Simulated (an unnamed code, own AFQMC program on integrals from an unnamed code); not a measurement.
# The germanium atom (triplet): AFQMC on the coupled-cluster ladder, def2-TZVPP

How near does AFQMC come to the top of the ladder for the germanium atom (triplet)?

Program: unnamed code, Gaussian basis, and an in-house AFQMC program on its integrals; all values are calculated. Level of theory: def2-TZVPP, frozen cores. These are calculated values, not measurements.

To be run: Full CI; PBE (unrestricted); CCSD(T) on UHF; r2SCAN (unrestricted); PBE0 (unrestricted); B3LYP (unrestricted); wB97M-V (unrestricted); B2PLYP (unrestricted); Full CI; Full CI (quintet); CCSDT(Q) on UHF; Phaseless AFQMC, CISD trial on UHF; Phaseless AFQMC, single-determinant trial on UHF; Free-projection AFQMC, CISD trial on UHF.

**1. The atom**

A free atom, in its lowest state of this spin that the program finds. No spin-orbit coupling is included. The filled d shell of Ge may be among the frozen orbitals whatever the setting's name suggests; the logs give the count.

1 atom, charge 0, spin multiplicity 3.

**2. Full CI**

Input file in.yaml:

```yaml
crystal:
  periodic: [false, false, false]
  atoms:
    - {symbol: Ge, position_ang: [0.000000, 0.000000, 0.000000]}
basis:
  gaussian: {orbitals: def2-TZVPP}
magnetization: {spin_polarized: false, initial_magnetization: 2}
correlation: {method: fci, electrons: outside_noble_gas}
```

Command:

```
> dft run in.yaml --threads 1 --pin off --events-out ev --progress --plain --max-ram 24576MiB --backend cuda --devices 0, --max-vram 18GiB
```

Standard output:

```text
Functional definition: HF
  name "HF"
  cite "Fock, Z. Phys. 61, 126 (1930) doi:10.1007/BF01340294"
  parent pbe
  exchange = exact_x
  correlation = 0
448 factors; integrals over basis functions are off by at most 3.6e-8 eV
mean field evaluation 1: about -56472.0741 eV, gradient 3.5e0 eV
mean field evaluation 2: about -56472.0741 eV, gradient 3.5e0 eV
mean field evaluation 4: about -56472.2555 eV, gradient 8.7e-1 eV
mean field evaluation 8: about -56472.2566 eV, gradient 4.1e-4 eV
mean field evaluation 16: about -56472.2566 eV, gradient 1.5e-3 eV
mean field evaluation 32: about -56472.2565 eV, gradient 1.4e-1 eV
mean field -56472.25661375 eV, -2075.3171522851 hartree, gradient 1.9e-6 eV, S^2 2.000000; 3 other end points of the search recorded, 0 dependent functions left out
14 core orbitals not correlated: weight in the atoms' cores, before any rotation towards them, 1.000 or more for the frozen orbitals, at most 0.000 for the correlated occupied ones
reference -56472.25661375 eV, -2075.3171522851 hartree; 3, 1 occupied and 31, 33 virtual orbitals, 448 factors
state -56474.17689603 eV, -2075.3877213573 hartree
Total energy: -56474.17689603 eV, -2075.3877213573 hartree
```

Wall time 7.5 s (1 × NVIDIA H100 80GB HBM3 with 1 thread of AMD EPYC 7R13 (Zen 3), shared host); peak host memory 1.5 GiB.

From the report: 39,204 determinants, symmetry B2g.

**3. PBE (unrestricted)**

Input file in.yaml:

```yaml
crystal:
  periodic: [false, false, false]
  atoms:
    - {symbol: Ge, position_ang: [0.000000, 0.000000, 0.000000]}
basis:
  gaussian: {orbitals: def2-TZVPP}
magnetization: {spin_polarized: true, initial_magnetization: 2}
hamiltonian: {xc: {name: PBE}}
output: {orbitals: {seedname: orbitals}}
```

Command:

```
> dft run in.yaml --threads 1 --pin off --events-out ev --progress --plain --max-ram 8192MiB --backend cpu
```

Standard output:

```text
Functional definition: PBE
  name "PBE"
  cite "Perdew, Burke & Ernzerhof, Phys. Rev. Lett. 77, 3865 (1996) doi:10.1103/PhysRevLett.77.3865"
  parent pbe
  parameter kappa = 0.804
  parameter beta = 0.06672455060314922
  exchange = pbe_x(kappa = kappa, mu = beta*pi^2/3)
  correlation = pbe_c(beta = beta)
358 factors; their error is unknown
mean field evaluation 1: about -56507.0556 eV, gradient 1.1e1 eV
mean field evaluation 2: about -56507.0570 eV, gradient 1.2e1 eV
mean field evaluation 4: about -56507.2233 eV, gradient 1.4e-1 eV
mean field evaluation 8: about -56507.2127 eV, gradient 3.0e-5 eV
mean field evaluation 16: about -56507.1301 eV, gradient 3.1e0 eV
mean field -56507.21272198 eV, -2076.6017655683 hartree, gradient 3.0e-5 eV, S^2 2.002052; 1 other end points of the search recorded, 0 dependent functions left out
reference -56507.21274650 eV, -2076.6017664693 hartree; 17, 15 occupied and 31, 33 virtual orbitals, 358 factors
Total energy: -56507.21274650 eV, -2076.6017664693 hartree
```

Wall time 0.67 s (1 thread of AMD EPYC 7R13 (Zen 3), shared host); peak memory 1.5 GiB.

From the report: ⟨S²⟩ of the determinant 2.002 (pure triplet: 2.00).

**4. CCSD(T) on UHF**

Edit in.yaml of step 3 so:

```diff
@@ -7,3 +7,2 @@
 magnetization: {spin_polarized: true, initial_magnetization: 2}
-hamiltonian: {xc: {name: PBE}}
-output: {orbitals: {seedname: orbitals}}
+correlation: {method: ccsd_t, electrons: outside_noble_gas, hamiltonian_folder: ham}
```

Command:

```
> dft run in.yaml --threads 1 --pin off --events-out ev --progress --plain --max-ram 24576MiB --backend cuda --devices 0, --max-vram 18GiB
```

Standard output, shortened:

```text
Functional definition: HF
  name "HF"
  cite "Fock, Z. Phys. 61, 126 (1930) doi:10.1007/BF01340294"
  parent pbe
[...]
319 factors; integrals over basis functions are off by at most 6.7e-5 eV
[...]
mean field -56472.36138628 eV, -2075.3210026043 hartree, gradient 1.0e-6 eV, S^2 2.011237; 4 other end points of the search recorded, 0 dependent functions left out
14 core orbitals not correlated: weight in the atoms' cores, before any rotation towards them, 1.000 or more for the frozen orbitals, at most 0.000 for the correlated occupied ones
reference -56472.36138628 eV, -2075.3210026043 hartree; 3, 1 occupied and 31, 33 virtual orbitals, 319 factors
second order -1.35885533 eV of doubles, -0.00000000 eV of singles
cycle   1  -1.64187351 eV  change   -2.8e-1 eV  update   4.8e-2
[...]
cycle   9  -1.76281002 eV  change    5.5e-7 eV  update   2.5e-7
perturbative correction -0.04916083 eV, -0.0018066271 hartree
Total energy: -56474.17335713 eV, -2075.3875913049 hartree
```

Wall time 3 s (1 × NVIDIA H100 80GB HBM3 with 1 thread of AMD EPYC 7R13 (Zen 3), shared host); peak host memory 1.5 GiB.

From the report: ⟨S²⟩ of the determinant 2.011 (pure triplet: 2.00); correlation -1.8120 eV; T1 0.009; largest double amplitude 0.10.

This run also writes the integrals to the folder ham.

**5. r2SCAN (unrestricted)**

Edit in.yaml of step 4 so:

```diff
@@ -7,2 +7,2 @@
 magnetization: {spin_polarized: true, initial_magnetization: 2}
-correlation: {method: ccsd_t, electrons: outside_noble_gas, hamiltonian_folder: ham}
+hamiltonian: {xc: {name: r2SCAN}}
```

Command:

```
> dft run in.yaml --threads 1 --pin off --events-out ev --progress --plain --max-ram 8192MiB --backend cpu
```

Standard output, shortened:

```text
Functional definition: r2SCAN
  name "r2SCAN"
  cite "Furness, Kaplan, Ning, Perdew & Sun, J. Phys. Chem. Lett. 11, 8208 (2020) doi:10.1021/acs.jpclett.0c02405"
  cite "Furness, Kaplan, Ning, Perdew & Sun, J. Phys. Chem. Lett. 11, 9248 (2020) doi:10.1021/acs.jpclett.0c03077"
  parent r2scan
[...]
358 factors; their error is unknown
[...]
mean field -56515.41912481 eV, -2076.9033453096 hartree, gradient 1.1e-5 eV, S^2 2.005161; 2 other end points of the search recorded, 0 dependent functions left out
reference -56515.41913234 eV, -2076.9033455864 hartree; 17, 15 occupied and 31, 33 virtual orbitals, 358 factors
Total energy: -56515.41913234 eV, -2076.9033455864 hartree
```

It took 2.5 s on 1 thread of AMD EPYC 7R13 (Zen 3), shared host; peak memory 1.5 GiB.

From the report: ⟨S²⟩ of the determinant 2.005 (pure triplet: 2.00).

**6. PBE0 (unrestricted)**

Edit in.yaml of step 5 so:

```diff
@@ -7,2 +7,3 @@
 magnetization: {spin_polarized: true, initial_magnetization: 2}
-hamiltonian: {xc: {name: r2SCAN}}
+hamiltonian: {xc: {name: PBE0}}
+output: {orbitals: {seedname: orbitals}}
```

Same command.

Standard output:

```text
Functional definition: PBE0
  name "PBE0"
  cite "Adamo & Barone, J. Chem. Phys. 110, 6158 (1999) doi:10.1063/1.478522"
  cite "Perdew, Burke & Ernzerhof, Phys. Rev. Lett. 77, 3865 (1996) doi:10.1103/PhysRevLett.77.3865"
  parent pbe
  parameter a = 0.25
  parameter kappa = 0.804
  parameter beta = 0.06672455060314922
  exchange = (1 - a)*pbe_x(kappa = kappa, mu = beta*pi^2/3) + a*exact_x
  correlation = pbe_c(beta = beta)
319 factors; integrals over basis functions are off by at most 6.7e-5 eV
mean field evaluation 1: about -56508.5913 eV, gradient 6.1e0 eV
mean field evaluation 2: about -56508.6340 eV, gradient 5.3e0 eV
mean field evaluation 4: about -56508.6654 eV, gradient 1.1e-1 eV
mean field evaluation 8: about -56508.6657 eV, gradient 5.8e-4 eV
mean field -56508.66569257 eV, -2076.6551612528 hartree, gradient 4.7e-5 eV, S^2 2.003394; 0 other end points of the search recorded, 0 dependent functions left out
reference -56508.66571097 eV, -2076.6551619289 hartree; 17, 15 occupied and 31, 33 virtual orbitals, 319 factors
Total energy: -56508.66571097 eV, -2076.6551619289 hartree
```

Run time: 0.79 s. Hardware: 1 thread of AMD EPYC 7R13 (Zen 3), shared host; peak memory 1.5 GiB.

From the report: ⟨S²⟩ of the determinant 2.003 (pure triplet: 2.00).

**7. B3LYP (unrestricted)**

Edit in.yaml of step 6 so:

```diff
@@ -7,3 +7,2 @@
 magnetization: {spin_polarized: true, initial_magnetization: 2}
-hamiltonian: {xc: {name: PBE0}}
-output: {orbitals: {seedname: orbitals}}
+hamiltonian: {xc: {name: B3LYP}}
```

Same command.

Standard output, shortened:

```text
Functional definition: B3LYP
  name "B3LYP"
  cite "Stephens, Devlin, Chabalowski & Frisch, J. Phys. Chem. 98, 11623 (1994) doi:10.1021/j100096a001"
  cite "Becke, Phys. Rev. A 38, 3098 (1988) doi:10.1103/PhysRevA.38.3098"
  cite "Lee, Yang & Parr, Phys. Rev. B 37, 785 (1988) doi:10.1103/PhysRevB.37.785"
  cite "Vosko, Wilk & Nusair, Can. J. Phys. 58, 1200 (1980) doi:10.1139/p80-159"
[...]
319 factors; integrals over basis functions are off by at most 6.7e-5 eV
[...]
mean field -56517.10049475 eV, -2076.9651345155 hartree, gradient 2.5e-5 eV, S^2 2.002208; 1 other end points of the search recorded, 0 dependent functions left out
reference -56517.10064277 eV, -2076.9651399550 hartree; 17, 15 occupied and 31, 33 virtual orbitals, 319 factors
Total energy: -56517.10064277 eV, -2076.9651399550 hartree
```

Run time: 1 s. Hardware: 1 thread of AMD EPYC 7R13 (Zen 3), shared host; peak memory 1.5 GiB.

From the report: ⟨S²⟩ of the determinant 2.002 (pure triplet: 2.00).

**8. wB97M-V (unrestricted)**

Edit in.yaml of step 7 so:

```diff
@@ -7,2 +7,3 @@
 magnetization: {spin_polarized: true, initial_magnetization: 2}
-hamiltonian: {xc: {name: B3LYP}}
+hamiltonian: {xc: {name: wB97M-V}}
+output: {orbitals: {seedname: orbitals}}
```

Launched as before.

Standard output, shortened:

```text
Functional definition: wB97M-V
  name "wB97M-V"
  cite "Mardirossian & Head-Gordon, J. Chem. Phys. 144, 214110 (2016) doi:10.1063/1.4952647"
  cite "Becke, J. Chem. Phys. 107, 8554 (1997) doi:10.1063/1.475007"
  cite "Vydrov & Van Voorhis, J. Chem. Phys. 133, 244103 (2010) doi:10.1063/1.3521275"
  # Of w^i u^j: cxij and so on, Table III.
[...]
  gx(w, u) = 1 - cx + cx01*u + cx10*w
  gss(w, u) = css00 + css04*u^4 + css10*w + css20*w^2 + css43*w^4*u^3
  gos(w, u) = cos00 + cos10*w + (cos20 + cos21*u)*w^2 + (cos60 + cos61*u)*w^6
[...]
      + integral(e_c_pw_mod_opposite_spin*gos(b97_w_opposite, b97_u_opposite)) + vv10(b, c)
319 factors; integrals over basis functions are off by at most 6.7e-5 eV
64 factors; integrals over basis functions are off by at most 1.4e-4 eV
[...]
mean field -56512.76762837 eV, -2076.8059046128 hartree, gradient 1.3e-5 eV, S^2 2.002644; 0 other end points of the search recorded, 0 dependent functions left out
reference -56512.76764997 eV, -2076.8059054066 hartree; 17, 15 occupied and 31, 33 virtual orbitals, 319 factors
Total energy: -56512.76764997 eV, -2076.8059054066 hartree
```

It took 2.2 s on 1 thread of AMD EPYC 7R13 (Zen 3), shared host; peak memory 1.5 GiB.

From the report: ⟨S²⟩ of the determinant 2.003 (pure triplet: 2.00).

**9. B2PLYP (unrestricted)**

Edit in.yaml of step 8 so:

```diff
@@ -7,3 +7,3 @@
 magnetization: {spin_polarized: true, initial_magnetization: 2}
-hamiltonian: {xc: {name: wB97M-V}}
-output: {orbitals: {seedname: orbitals}}
+hamiltonian: {xc: {name: B2PLYP}}
+correlation: {electrons: outside_noble_gas}
```

Same command.

Standard output, shortened:

```text
Functional definition: B2PLYP
  name "B2PLYP"
  cite "Grimme, J. Chem. Phys. 124, 034108 (2006) doi:10.1063/1.2148954"
  cite "Becke, Phys. Rev. A 38, 3098 (1988) doi:10.1103/PhysRevA.38.3098"
  cite "Lee, Yang & Parr, Phys. Rev. B 37, 785 (1988) doi:10.1103/PhysRevB.37.785"
[...]
319 factors; integrals over basis functions are off by at most 6.7e-5 eV
[...]
mean field -56504.18560553 eV, -2076.4905210906 hartree, gradient 6.7e-6 eV, S^2 2.004737; 0 other end points of the search recorded, 0 dependent functions left out
14 core orbitals not correlated: weight in the atoms' cores, before any rotation towards them, 1.000 or more for the frozen orbitals, at most 0.000 for the correlated occupied ones
reference -56504.18569910 eV, -2076.4905245293 hartree; 3, 1 occupied and 31, 33 virtual orbitals, 319 factors
second order -1.71531832 eV of doubles, -0.00000000 eV of singles
Total energy: -56504.64883505 eV, -2076.5075444614 hartree
```

Run time: 0.82 s. Hardware: 1 thread of AMD EPYC 7R13 (Zen 3), shared host; peak memory 1.5 GiB.

From the report: ⟨S²⟩ of the determinant 2.005 (pure triplet: 2.00).

**10. Full CI**

Input file in.yaml:

```yaml
hamiltonian:
  integrals:
    folder: ../ham
correlation: {method: fci}
```

Command:

```
> dft run in.yaml --threads 1 --pin off --events-out ev --progress --plain --max-ram 24576MiB --backend cuda --devices 0, --max-vram 18GiB
```

Standard output:

```text
Functional definition: HF
  name "HF"
  cite "Fock, Z. Phys. 61, 126 (1930) doi:10.1007/BF01340294"
  parent pbe
  exchange = exact_x
  correlation = 0
reference -56472.36138628 eV, -2075.3210026043 hartree; 3, 1 occupied and 31, 33 virtual orbitals, 319 factors
state -56474.18817211 eV, -2075.3881357455 hartree
Total energy: -56474.18817211 eV, -2075.3881357455 hartree
```

Run time: 6.5 s. Hardware: 1 × NVIDIA H100 80GB HBM3 with 1 thread of AMD EPYC 7R13 (Zen 3), shared host; peak host memory 1.5 GiB.

From the report: 25,432 determinants.

**11. Full CI (quintet)**

Input file in.yaml:

```yaml
crystal:
  periodic: [false, false, false]
  atoms:
    - {symbol: Ge, position_ang: [0.000000, 0.000000, 0.000000]}
basis:
  gaussian: {orbitals: def2-TZVPP}
magnetization: {spin_polarized: false, initial_magnetization: 4}
correlation: {method: fci, electrons: outside_noble_gas}
```

Launched as before.

Standard output:

```text
Functional definition: HF
  name "HF"
  cite "Fock, Z. Phys. 61, 126 (1930) doi:10.1007/BF01340294"
  parent pbe
  exchange = exact_x
  correlation = 0
448 factors; integrals over basis functions are off by at most 3.6e-8 eV
mean field evaluation 1: about -56468.2114 eV, gradient 8.9e0 eV
mean field evaluation 2: about -56468.2114 eV, gradient 8.9e0 eV
mean field evaluation 4: about -56469.1095 eV, gradient 9.4e-1 eV
mean field evaluation 8: about -56469.1132 eV, gradient 7.8e-5 eV
mean field -56469.11315209 eV, -2075.2016321997 hartree, gradient 9.2e-6 eV, S^2 6.000000; 0 other end points of the search recorded, 0 dependent functions left out
mean field evaluation 16: about -56469.1725 eV, gradient 7.4e-1 eV
14 core orbitals not correlated: weight in the atoms' cores, before any rotation towards them, 1.000 or more for the frozen orbitals, at most 0.000 for the correlated occupied ones
reference -56469.11315209 eV, -2075.2016321997 hartree; 4, 0 occupied and 30, 34 virtual orbitals, 448 factors
state -56469.79128833 eV, -2075.2265532467 hartree
Total energy: -56469.79128833 eV, -2075.2265532467 hartree
```

Run time: 6.5 s. Hardware: 1 × NVIDIA H100 80GB HBM3 with 1 thread of AMD EPYC 7R13 (Zen 3), shared host; peak host memory 1.5 GiB.

From the report: 5,922 determinants, symmetry Au.

**12. CCSDT(Q) on UHF**

Input file in.yaml:

```yaml
crystal:
  periodic: [false, false, false]
  atoms:
    - {symbol: Ge, position_ang: [0.000000, 0.000000, 0.000000]}
basis:
  gaussian: {orbitals: def2-TZVPP}
magnetization: {spin_polarized: true, initial_magnetization: 2}
correlation: {method: ccsdt_q, electrons: outside_noble_gas}
```

Launched as before.

Standard output, shortened:

```text
Functional definition: HF
  name "HF"
  cite "Fock, Z. Phys. 61, 126 (1930) doi:10.1007/BF01340294"
  parent pbe
[...]
448 factors; integrals over basis functions are off by at most 3.6e-8 eV
[...]
mean field -56472.36138672 eV, -2075.3210026205 hartree, gradient 1.0e-6 eV, S^2 2.011237; 4 other end points of the search recorded, 0 dependent functions left out
14 core orbitals not correlated: weight in the atoms' cores, before any rotation towards them, 1.000 or more for the frozen orbitals, at most 0.000 for the correlated occupied ones
reference -56472.36138672 eV, -2075.3210026205 hartree; 3, 1 occupied and 31, 33 virtual orbitals, 448 factors
second order -1.35885770 eV of doubles, -0.00000000 eV of singles
cycle   1  -1.64187270 eV  change   -2.8e-1 eV  update   5.2e-2
[...]
cycle  11  -1.82553948 eV  change    5.0e-8 eV  update   1.7e-7
perturbative correction -0.00099781 eV, -0.0000366689 hartree
Total energy: -56474.18792401 eV, -2075.3881266280 hartree
```

Run time: 3.6 s. Hardware: 1 × NVIDIA H100 80GB HBM3 with 1 thread of AMD EPYC 7R13 (Zen 3), shared host; peak host memory 1.5 GiB.

From the report: ⟨S²⟩ of the determinant 2.011 (pure triplet: 2.00); correlation -1.8265 eV; T1 0.009; largest double amplitude 0.10.

**13. Phaseless AFQMC, CISD trial on UHF**

It reads the integrals that the CCSD(T) run on this determinant wrote.

Command:

```
> afqmc ham --method phaseless --trial cisd --walkers 4000 --populations 20 --least-time 60 --time-step 0.005 --steps-per-block 50 --equilibration-blocks 28 --max-blocks 4000 --target-error 7e-05 --factor-cut 1e-05 --start spin_pure --seed 4157 --release-times 0.24,0.5,1,1.5 --release-step 0.02 --release-every 3 --taylor-order 6
```

Standard output:

```text
orbitals 34  electrons 3 1  factors 260 of 319
reference energy -2075.32100260 Eh
CCSD correlation -0.06478205 Eh in 9 cycles, weight of the determinant in the CISD state 0.9444
energy of the start -2075.385728 Eh
 block  time / (1/Eh)  mean weight  energy / Eh
     1     0.250  1.0001  -2075.385855
     2     0.500  0.9999  -2075.386153
     3     0.750  1.0000  -2075.386514
     4     1.000  0.9999  -2075.386773
     5     1.250  1.0001  -2075.387088
     6     1.500  1.0001  -2075.387247
     7     1.750  0.9999  -2075.387468
     8     2.000  0.9999  -2075.387505
     9     2.250  1.0000  -2075.387635
    10     2.500  1.0000  -2075.387691
    11     2.750  0.9998  -2075.387777
    12     3.000  1.0000  -2075.387802
    13     3.250  1.0000  -2075.387801
    14     3.500  0.9999  -2075.387954
    15     3.750  1.0000  -2075.387937
    16     4.000  0.9999  -2075.387797
    17     4.250  1.0001  -2075.387823
    18     4.500  1.0001  -2075.387823
    19     4.750  0.9998  -2075.387964
    20     5.000  0.9999  -2075.387986
    21     5.250  0.9999  -2075.387919
    22     5.500  0.9999  -2075.387922
    23     5.750  0.9999  -2075.387954
    24     6.000  1.0000  -2075.387917
    25     6.250  1.0000  -2075.387927
    26     6.500  1.0000  -2075.387972
    27     6.750  1.0001  -2075.388013
    28     7.000  1.0000  -2075.388029
    29     7.250  1.0000  -2075.388098
    30     7.500  0.9999  -2075.387925
    31     7.750  1.0000  -2075.387863
    32     8.000  0.9999  -2075.387849
    33     8.250  0.9998  -2075.387862
    34     8.500  1.0001  -2075.387795
    35     8.750  0.9999  -2075.387940
    36     9.000  1.0000  -2075.387874
    37     9.250  1.0000  -2075.387975
    38     9.500  1.0001  -2075.387999
    39     9.750  0.9997  -2075.388016
    40    10.000  1.0000  -2075.387934
    41    10.250  1.0000  -2075.387892
    42    10.500  0.9999  -2075.387809
    43    10.750  1.0000  -2075.387891
    44    11.000  0.9995  -2075.387964
    45    11.250  1.0001  -2075.387930
    46    11.500  1.0001  -2075.387882
    47    11.750  1.0001  -2075.387888
    48    12.000  1.0001  -2075.387899
    49    12.250  1.0000  -2075.387972
    50    12.500  1.0001  -2075.388014
    51    12.750  1.0000  -2075.387977
    52    13.000  1.0001  -2075.388025
    53    13.250  1.0001  -2075.387941
    54    13.500  1.0001  -2075.387881
    55    13.750  1.0001  -2075.387909
    56    14.000  1.0000  -2075.387814
    57    14.250  1.0000  -2075.387932
    58    14.500  1.0000  -2075.387953
    59    14.750  1.0000  -2075.387970
    60    15.000  1.0000  -2075.388097
    61    15.250  1.0000  -2075.388188
    62    15.500  0.9998  -2075.388113
    63    15.750  0.9999  -2075.388106
    64    16.000  0.9998  -2075.388190
    65    16.250  1.0000  -2075.387991
    66    16.500  1.0002  -2075.388093
    67    16.750  1.0002  -2075.388050
    68    17.000  1.0000  -2075.387998
    69    17.250  1.0001  -2075.387990
    70    17.500  1.0000  -2075.388045
    71    17.750  1.0001  -2075.388087
    72    18.000  0.9997  -2075.388156
    73    18.250  0.9999  -2075.388007
    74    18.500  1.0001  -2075.387890
    75    18.750  1.0001  -2075.387884
    76    19.000  1.0000  -2075.387912
    77    19.250  0.9999  -2075.388102
    78    19.500  1.0002  -2075.388009
error from the spread of 20 populations
released: time / (1/Eh)  energy / Eh  error  mean overlap
  0.24  -2075.387988  0.000019  1.0022
  0.50  -2075.388014  0.000016  1.0035
  1.00  -2075.388046  0.000017  1.0040
  1.50  -2075.388078  0.000061  1.0033
energy -2075.387972 +/- 0.000023 Eh
```

Energy -56474.1837 ± 0.0006 eV. Caveats: constraint bias not in the error.

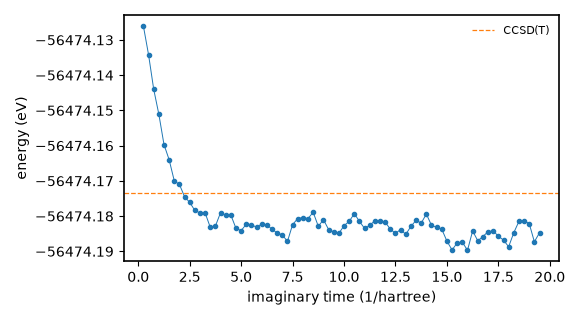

Block energies along the walk.

(Continued in part 2 of 2.)
